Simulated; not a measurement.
Ta5Si3N: single-point calculation

System: Ta5Si3N (P6₃/mcm, 18 atoms in the cell).
Method: DFT r2SCAN, scalar-relativistic, plane waves, PAW, no spin polarisation.

The structure derives from a Materials Project entry. It belongs to a series of runs on one base structure; here: the database's cell and atoms. Figures and captions count atoms from 1; the log counts them from 0 in places.

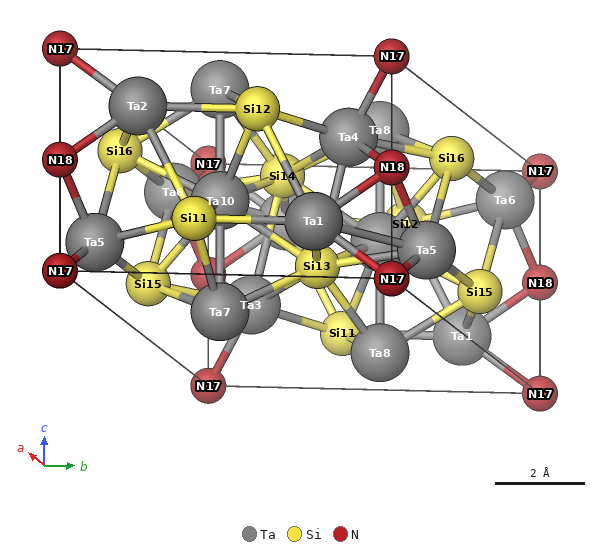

**Figure 1.** The input geometry (ball-and-stick view of the cell of the calculation, seen at an oblique angle; atoms are numbered from 1 in the order of the input). An atom can appear more than once, as a periodic image.

**Summary**

| quantity | value |
| --- | --- |
| outcome | converged |
| space group (tolerance 0.01 Å) | P6₃/mcm (193) |
| electrons treated | 164 |
| free energy | −104060.6755 eV |
| Fermi energy | 17.800 eV |
| gap on the k-point mesh | none (metallic) |
| pressure | −4.12 GPa |
| largest force (length of the vector) | 0.109 eV/Å |
| hardware | 4 threads of Intel Xeon @ 2.50GHz (Skylake/Cascade Lake), 189 GiB of memory available, shared host |
| wall time | 82 s (CPU time 5.1 min) |
| peak memory | 2.1 GiB |

**Notes**

Spin–orbit coupling is left out, which matters for Ta.

**Input file**
```yaml
crystal:
  lattice:
    - [7.4728365134, 0.0, 0.0]
    - [-3.7364182567, 6.4716662589, 0.0]
    - [0.0, 0.0, 5.418657]
  atoms:
    - { symbol: Ta, position: [0.0, 0.764946, 0.25] }
    - { symbol: Ta, position: [0.0, 0.235054, 0.75] }
    - { symbol: Ta, position: [0.235054, 0.235054, 0.25] }
    - { symbol: Ta, position: [0.764946, 0.764946, 0.75] }
    - { symbol: Ta, position: [0.764946, 0.0, 0.25] }
    - { symbol: Ta, position: [0.235054, 0.0, 0.75] }
    - { symbol: Ta, position: [0.66666667, 0.33333333, 0.0] }
    - { symbol: Ta, position: [0.33333333, 0.66666667, 0.0] }
    - { symbol: Ta, position: [0.33333333, 0.66666667, 0.5] }
    - { symbol: Ta, position: [0.66666667, 0.33333333, 0.5] }
    - { symbol: Si, position: [0.0, 0.404718, 0.25] }
    - { symbol: Si, position: [0.0, 0.595282, 0.75] }
    - { symbol: Si, position: [0.595282, 0.595282, 0.25] }
    - { symbol: Si, position: [0.404718, 0.404718, 0.75] }
    - { symbol: Si, position: [0.404718, 0.0, 0.25] }
    - { symbol: Si, position: [0.595282, 0.0, 0.75] }
    - { symbol: "N", position: [0.0, 0.0, 0.0] }
    - { symbol: "N", position: [0.0, 0.0, 0.5] }
basis:
  ecutwfc: 500
kpoints:
  mp_grid: { grid: [6, 6, 8] }
hamiltonian:
  xc: r2scan
scf:
  occupations: { method: gaussian, width: 0.1 }
output:
  forces: true
  stress: true
  eigenvalues: true
  populations: true
```

Run as:
```bash
dft run input.yaml --threads 4 --pin off --max-ram 10240MiB --backend cpu --events-out ev --progress --plain --runs-dir out
```

**Log**
```
Engine: dft, x86_64-unknown-linux-gnu
Pseudopotentials: kind: paw
Pseudopotential: Ta, paw, valence charge 13, recommended cutoff 500 eV (meta_gga), Ta.paw
Pseudopotential: Si, paw, valence charge 4, recommended cutoff 500 eV (meta_gga), Si.paw
Pseudopotential: N, paw, valence charge 5, recommended cutoff 500 eV (meta_gga), N.paw
Functional definition: r2SCAN
  parameter k0 = 0.174
  parameter k1 = 0.065
  parameter a1 = 4.9479
  exchange = r2scan_x(k0 = k0, k1 = k1, a1 = a1)
  correlation = r2scan_c
Crystal: 18 atoms, lattice volume = 262.055 Å³
Basis set: ecut = 500 eV, 6637 PW (Γ), exchange–correlation on 240×240×160 points (64 copies of the dense FFT grid, shifted against one another)
Bands: 100, of which v1, the nominal top of the filled ones, is band 82 counted from 1 (81 counted from 0)
Symmetry: 24 space group operations
Space group: P63/mcm (ITA 193), of the structure as read, at distance tolerance 6.4e-5 Å
k-points: 35 of 288
Non-local potential: Ta, projectors of the file, l = 0: 3, l = 1: 2, l = 2: 2, l = 3: 1
Non-local potential: Si, projectors of the file, l = 0: 2, l = 1: 2, l = 2: 2
Non-local potential: N, projectors of the file, l = 0: 2, l = 1: 2, l = 2: 1
PAW form: soft (Blöchl's): semilocal exchange-correlation on the pseudo side does not see the compensation charge
PAW frozen core: Ta, regenerated for the run's functional (the file was generated under x = pbe(κ = 0.804, μ = 0.2195149727645171), c = pbe(β = 0.06672455060314922))
PAW frozen core: Si, regenerated for the run's functional (the file was generated under x = pbe(κ = 0.804, μ = 0.2195149727645171), c = pbe(β = 0.06672455060314922))
PAW frozen core: N, regenerated for the run's functional (the file was generated under x = pbe(κ = 0.804, μ = 0.2195149727645171), c = pbe(β = 0.06672455060314922))
PAW one-centre angular grid: Ta, 590 points (default); XC on 160 Gauss nodes
PAW one-centre angular grid: Si, 302 points (default); XC on 160 Gauss nodes
PAW one-centre angular grid: N, 302 points (default); XC on 160 Gauss nodes
Initial density: superposition of atomic densities (neutral atoms: chi_scale 0, normalization atom), corrected by the library's trained network
Initial wavefunctions: pseudopotential atomic-orbital guess
Functional: x = r2scan, c = r2scan; τ floored in thin density (d = 2e-4 eV/Å³)
SCF iter   1: F=—  HF=-104060.341238 eV  |F-HF|=—  |Δ(HF+E_count)|=         —  Δρ=9.36e-3  dr2=2.92e-1  dr2_τ=4.95e-1  ethr=1.77e-3  ⟨swp⟩=6.4  Hψ=14725  notcnv=0
preconditioner: auto → Kerker (q_TF=auto, 2.523 Å⁻¹)  [metal: Δε(μ)=0.010 eV  Ē_g=7.216 eV  σ=0.100 eV  W_gap=0.06  n_scr=70 (ndim 8)  ℏωp=21.0 eV  f_vac=0.000  D(μ)=5.74/eV (n_scr^D=32)]
SCF iter   2: F=—  HF=-104060.675054 eV  |F-HF|=—  |Δ(HF+E_count)|=   3.34e-1  Δρ=5.72e-3  dr2=9.12e-2  dr2_τ=2.99e-3  ethr=1.78e-4  ⟨swp⟩=2.0  Hψ=5759  notcnv=0  defer=328
SCF iter   3: F=—  HF=-104060.675673 eV  |F-HF|=—  |Δ(HF+E_count)|=   6.19e-4  Δρ=1.74e-3  dr2=7.02e-3  dr2_τ=1.57e-3  ethr=5.56e-5  ⟨swp⟩=2.0  Hψ=4626  notcnv=0  defer=328
SCF iter   4: F=—  HF=-104060.675308 eV  |F-HF|=—  |Δ(HF+E_count)|=   3.65e-4  Δρ=4.90e-4  dr2=8.70e-4  dr2_τ=1.97e-4  ethr=4.28e-6  ⟨swp⟩=2.0  Hψ=4629  notcnv=0  defer=328
SCF iter   5: F=—  HF=-104060.675295 eV  |F-HF|=—  |Δ(HF+E_count)|=   1.27e-5  Δρ=1.45e-4  dr2=5.70e-5  dr2_τ=3.17e-6  ethr=5.31e-7  ⟨swp⟩=2.0  Hψ=4615  notcnv=0  defer=328
SCF iter   6: F=—  HF=-104060.675488 eV  |F-HF|=—  |Δ(HF+E_count)|=   1.92e-4  Δρ=3.32e-5  dr2=4.01e-6  dr2_τ=4.96e-7  ethr=3.48e-8  ⟨swp⟩=2.0  Hψ=4761  notcnv=0  defer=341
SCF iter   7: F=—  HF=-104060.675488 eV  |F-HF|=—  |Δ(HF+E_count)|=   1.93e-7  Δρ=1.32e-5  dr2=4.83e-7  dr2_τ=6.39e-8  ethr=2.44e-9  ⟨swp⟩=2.0  Hψ=4658  notcnv=0  defer=342
SCF iter   8: F=-104060.675488 eV  HF=-104060.675488 eV  |F-HF|=7.13e-9  |Δ(HF+E_count)|=   6.21e-9  Δρ=2.43e-6  dr2=2.20e-8  dr2_τ=1.30e-9  ethr=6.10e-11  ⟨swp⟩=12.7  Hψ=16581  notcnv=0
SCF 1 converged in 8 iterations: F = -104060.675488 eV  dr2 = 2.20e-8
  greatest PAW one-centre occupation: 0.998 electrons in one spin orbital (limit 2), on the Ta atom at site 9 (counted from 0), in its partial waves of l = 0
SCF converged after 8 iterations
Free energy (F): -104060.675488 eV
Harris-Foulkes:  -104060.675488 eV  (|F-HF|=7.13e-9)
Internal energy: -104060.646883 eV  (E = F + TS)
E sigma→0 (E₀):  -104060.661186 eV
Entropy (-TS):   -0.028605 eV (-1.589 meV/atom)
Fermi energy:    17.799608 eV
--- Per-component energies (eV) ---
  E_band       = -1105.094965
  E_kinetic    = 4203.037021
  E_local      = -7040.589602  (includes V_loc(G=0)·N_el)
  E_nonlocal   = 383.139787
  E_hartree    = 2595.289966
  E_xc         = -2488.628185
  E_vxc        = -2710.906980  (∫ρ·V_xc dr)
  E_paw        = -87607.354934  (= ΣΔE_a)
  E_vpaw       = -1264.040037  (= ΣTr[D̂ρ^β])
  E_aug_tail   = 0.000864  (compensation charges beyond the density's cutoff)
  E_vtau       = 133.686561  (kinetic-family band-sum trace: ∫τ·v_τ [+ j·A + Jᵃ·Aᵃ] dr)
  E_ewald      = -14097.461273
  E_core_change = -8.080530  (= ΣΔE_core)
  E_smearing   = -0.028605  (= −TS)
  E_closure    = -0.000000  (closes the sum)
  Σ components = -104060.675488   (vs F -104060.675488, Δ=0.00e0)
--- Forces (eV/Å), atoms counted from 1 ---
  atom   1  Ta    -0.05463341     0.09462784     0.00000000
  atom   2  Ta     0.05463341    -0.09462784     0.00000000
  atom   3  Ta    -0.05463341    -0.09462784     0.00000000
  atom   4  Ta     0.05463341     0.09462784     0.00000000
  atom   5  Ta     0.10926682    -0.00000000     0.00000000
  atom   6  Ta    -0.10926682    -0.00000000     0.00000000
  atom   7  Ta    -0.00000000     0.00000000     0.00000000
  atom   8  Ta    -0.00000000    -0.00000000     0.00000000
  atom   9  Ta    -0.00000000    -0.00000000     0.00000000
  atom  10  Ta     0.00000000    -0.00000000     0.00000000
  atom  11  Si    -0.02503759     0.04336638     0.00000000
  atom  12  Si     0.02503759    -0.04336638     0.00000000
  atom  13  Si    -0.02503759    -0.04336638     0.00000000
  atom  14  Si     0.02503759     0.04336638     0.00000000
  atom  15  Si     0.05007518    -0.00000000     0.00000000
  atom  16  Si    -0.05007518     0.00000000     0.00000000
  atom  17  N      0.00000000     0.00000000     0.00000000
  atom  18  N      0.00000000     0.00000000     0.00000000
  max |Σ_I F_I| component: 3.47e-17 eV/Å
--- Stress (GPa, compression-positive) ---
       -3.978165       0.000000      -0.000000
       -0.000000      -3.978165      -0.000000
       -0.000000      -0.000000      -4.410093
  P = ⅓ Tr σ = -4.1221 GPa (-41.221 kbar)
--- Band table (eV; the first three rows and the last of 35) ---
  k-point 0: bands = ["-52.7295", "-52.7058", "-52.7035", "-52.7035", "-52.6918", "-52.6918", "-51.9339", "-51.9339", "-51.8261", "-51.8260", "-18.9572", "-18.8914", "-18.8438", "-18.7254", "-18.7254", "-18.6564", "-18.6564", "-18.6466", "-18.6466", "-18.5592", "-18.5359", "-18.5359", "-18.4832", "-18.4785", "-18.4711", "-18.4711", "-18.4680", "-18.4680", "-18.4615", "-18.2974", "-17.9312", "-17.9312", "-17.9265", "-17.9265", "-17.7826", "-17.7826", "-17.7755", "-17.7755", "-17.1275", "-17.1273", "0.0967", "0.9577", "5.6465", "7.8858", "7.8858", "8.5563", "8.5563", "8.6242", "10.1613", "10.2308", "10.5523", "10.5523", "11.1644", "11.3913", "11.3913", "12.3341", "12.3341", "12.4762", "12.8469", "12.8469", "13.0990", "13.0990", "13.1599", "13.7640", "13.7640", "14.4368", "14.5325", "14.5403", "14.5403", "14.6153", "14.6153", "14.6963", "15.3093", "15.3944", "15.3944", "15.5776", "15.5776", "15.6843", "16.8532", "16.8532", "17.3686", "18.8978", "18.8978", "19.0316", "19.1380", "19.1380", "19.3933", "19.3933", "19.5630", "19.5630", "19.7801", "19.7801", "20.3907", "20.3907", "20.4360", "20.9248", "20.9248", "20.9924", "21.0639", "21.1543"]
  k-point 1: bands = ["-52.7286", "-52.7067", "-52.7030", "-52.7030", "-52.6923", "-52.6923", "-51.9299", "-51.9298", "-51.8303", "-51.8301", "-18.9551", "-18.9006", "-18.8205", "-18.7407", "-18.7407", "-18.6600", "-18.6600", "-18.6334", "-18.6334", "-18.5378", "-18.5378", "-18.5229", "-18.4961", "-18.4701", "-18.4701", "-18.4593", "-18.4593", "-18.4579", "-18.4344", "-18.2896", "-17.9263", "-17.9263", "-17.9214", "-17.9214", "-17.7890", "-17.7890", "-17.7817", "-17.7817", "-17.1843", "-17.1841", "0.1287", "0.9229", "5.7241", "7.9341", "7.9341", "8.4380", "8.6117", "8.6117", "10.1843", "10.2966", "10.3873", "10.3873", "11.3030", "11.3030", "11.5029", "12.3763", "12.3763", "12.5404", "13.0194", "13.0370", "13.0370", "13.1087", "13.1087", "13.7969", "13.7969", "14.1227", "14.5253", "14.5253", "14.5632", "14.6131", "14.6131", "14.7544", "15.1215", "15.1215", "15.6549", "15.7784", "15.7784", "15.8078", "16.8807", "16.8807", "17.2734", "18.7153", "18.7153", "18.9506", "19.0315", "19.0315", "19.3877", "19.3877", "19.4795", "19.4795", "19.9636", "19.9636", "20.0984", "20.1916", "20.1916", "20.4864", "20.7021", "20.8954", "21.0115", "21.0115"]
  k-point 2: bands = ["-52.7260", "-52.7093", "-52.7018", "-52.7018", "-52.6935", "-52.6935", "-51.9183", "-51.9182", "-51.8420", "-51.8419", "-18.9493", "-18.9117", "-18.7732", "-18.7590", "-18.7590", "-18.6913", "-18.6913", "-18.5945", "-18.5945", "-18.5395", "-18.5395", "-18.5325", "-18.4661", "-18.4661", "-18.4479", "-18.4479", "-18.4454", "-18.4454", "-18.3033", "-18.2374", "-17.9120", "-17.9120", "-17.9064", "-17.9064", "-17.8068", "-17.8068", "-17.7992", "-17.7992", "-17.3442", "-17.3426", "0.2198", "0.8254", "5.9521", "7.9545", "8.0761", "8.0761", "8.7368", "8.7368", "10.0785", "10.0785", "10.3319", "10.6800", "11.0370", "11.0370", "12.1419", "12.3712", "12.4890", "12.4890", "13.0209", "13.0339", "13.0339", "13.4304", "13.5323", "13.5323", "13.8880", "13.8880", "14.4194", "14.4194", "14.7654", "14.7654", "14.7821", "14.7821", "14.8020", "14.8693", "15.8472", "15.8472", "16.1531", "16.1673", "16.9749", "16.9749", "17.0647", "18.4985", "18.4985", "18.8108", "18.8108", "18.9525", "19.0534", "19.2285", "19.2285", "19.3227", "19.3227", "19.5609", "19.5609", "20.1265", "20.4735", "20.5348", "20.5348", "20.6296", "20.8494", "20.8494"]
  k-point 34: bands = ["-52.7175", "-52.7175", "-52.6977", "-52.6977", "-52.6977", "-52.6977", "-51.8802", "-51.8802", "-51.8802", "-51.8802", "-18.9319", "-18.9319", "-18.7367", "-18.7367", "-18.7367", "-18.7367", "-18.6603", "-18.6603", "-18.5507", "-18.5507", "-18.5507", "-18.5507", "-18.4517", "-18.4517", "-18.4517", "-18.4517", "-18.4276", "-18.4276", "-17.8656", "-17.8656", "-17.8565", "-17.8565", "-17.8565", "-17.8565", "-17.8486", "-17.8486", "-17.8362", "-17.8362", "-17.8362", "-17.8362", "0.5209", "0.5209", "7.6482", "7.6482", "7.6482", "7.6482", "8.0352", "8.0352", "10.6450", "10.6450", "10.6450", "10.6450", "10.8263", "10.8263", "12.1927", "12.1927", "12.5361", "12.5361", "12.5361", "12.5361", "13.7804", "13.7804", "13.7804", "13.7804", "13.9259", "13.9259", "14.6464", "14.6464", "14.6464", "14.6464", "15.2983", "15.2983", "15.7007", "15.7007", "15.7007", "15.7007", "16.1633", "16.1633", "17.2002", "17.2002", "17.6306", "17.6306", "17.6306", "17.6306", "18.4735", "18.4735", "18.7045", "18.7045", "18.7045", "18.7045", "19.4384", "19.4384", "19.5704", "19.5704", "19.5704", "19.5704", "21.0356", "21.0356", "21.0356", "21.0356"]
--- Löwdin populations: 18 sites ---
  site symbol       q [e]
     0     Ta     12.4783
     1     Ta     12.4783
     2     Ta     12.4783
     3     Ta     12.4783
     4     Ta     12.4783
     5     Ta     12.4783
     6     Ta     12.7991
     7     Ta     12.7991
     8     Ta     12.7991
     9     Ta     12.7991
    10     Si      4.2198
    11     Si      4.2198
    12     Si      4.2198
    13     Si      4.2198
    14     Si      4.2198
    15     Si      4.2198
    16      N      5.6726
    17      N      5.6726
  spilling = 0.007740 (of n_electrons = 164.000000)
```

**File populations.tsv**
```
# site	symbol	l	j	q
# orbitals = lowdin
# n_electrons = 164.000000
# spilling = 0.007740
0	Ta	0_5S	-	1.952102
0	Ta	0_6S	-	0.525982
0	Ta	1_5P	-	5.986724
0	Ta	2_5D	-	4.013538
1	Ta	0_5S	-	1.952102
1	Ta	0_6S	-	0.525982
1	Ta	1_5P	-	5.986724
1	Ta	2_5D	-	4.013538
2	Ta	0_5S	-	1.952102
2	Ta	0_6S	-	0.525982
2	Ta	1_5P	-	5.986724
2	Ta	2_5D	-	4.013538
3	Ta	0_5S	-	1.952102
3	Ta	0_6S	-	0.525982
3	Ta	1_5P	-	5.986724
3	Ta	2_5D	-	4.013538
4	Ta	0_5S	-	1.952102
4	Ta	0_6S	-	0.525982
4	Ta	1_5P	-	5.986724
4	Ta	2_5D	-	4.013538
5	Ta	0_5S	-	1.952102
5	Ta	0_6S	-	0.525982
5	Ta	1_5P	-	5.986724
5	Ta	2_5D	-	4.013538
6	Ta	0_5S	-	1.937613
6	Ta	0_6S	-	0.585476
6	Ta	1_5P	-	5.981271
6	Ta	2_5D	-	4.294726
7	Ta	0_5S	-	1.937613
7	Ta	0_6S	-	0.585476
7	Ta	1_5P	-	5.981271
7	Ta	2_5D	-	4.294726
8	Ta	0_5S	-	1.937613
8	Ta	0_6S	-	0.585476
8	Ta	1_5P	-	5.981271
8	Ta	2_5D	-	4.294726
9	Ta	0_5S	-	1.937613
9	Ta	0_6S	-	0.585476
9	Ta	1_5P	-	5.981271
9	Ta	2_5D	-	4.294726
10	Si	0_3S	-	1.178737
10	Si	1_3P	-	3.041096
11	Si	0_3S	-	1.178737
11	Si	1_3P	-	3.041096
12	Si	0_3S	-	1.178737
12	Si	1_3P	-	3.041096
13	Si	0_3S	-	1.178737
13	Si	1_3P	-	3.041096
14	Si	0_3S	-	1.178737
14	Si	1_3P	-	3.041096
15	Si	0_3S	-	1.178737
15	Si	1_3P	-	3.041096
16	N	0_2S	-	1.488228
16	N	1_2P	-	4.184363
17	N	0_2S	-	1.488228
17	N	1_2P	-	4.184363
```

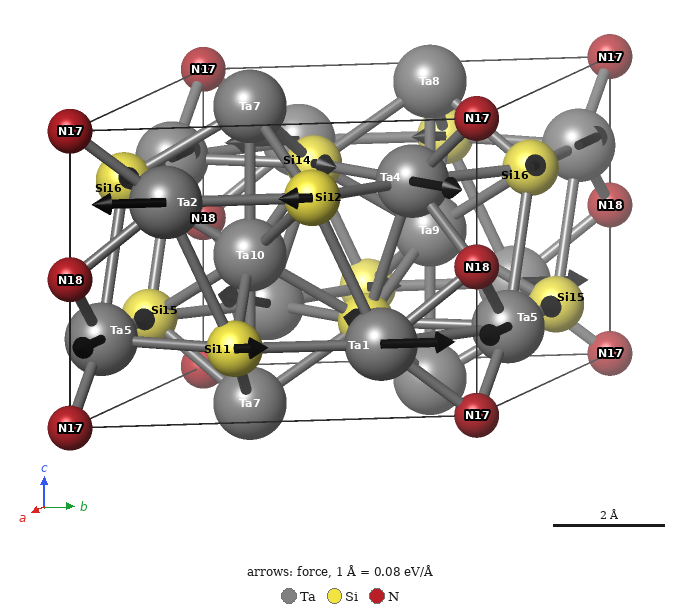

**Figure 2.** Forces on the atoms as black arrows (ball-and-stick view of the cell of the calculation, seen slightly off an axis; atoms are numbered from 1 in the order of the input). The largest act on Ta1, Ta2, Ta3, Ta4, Ta5, Ta6 (0.11 eV/Å); all 6 Si atoms (0.05 eV/Å). The geometry is not a stationary point of this energy.
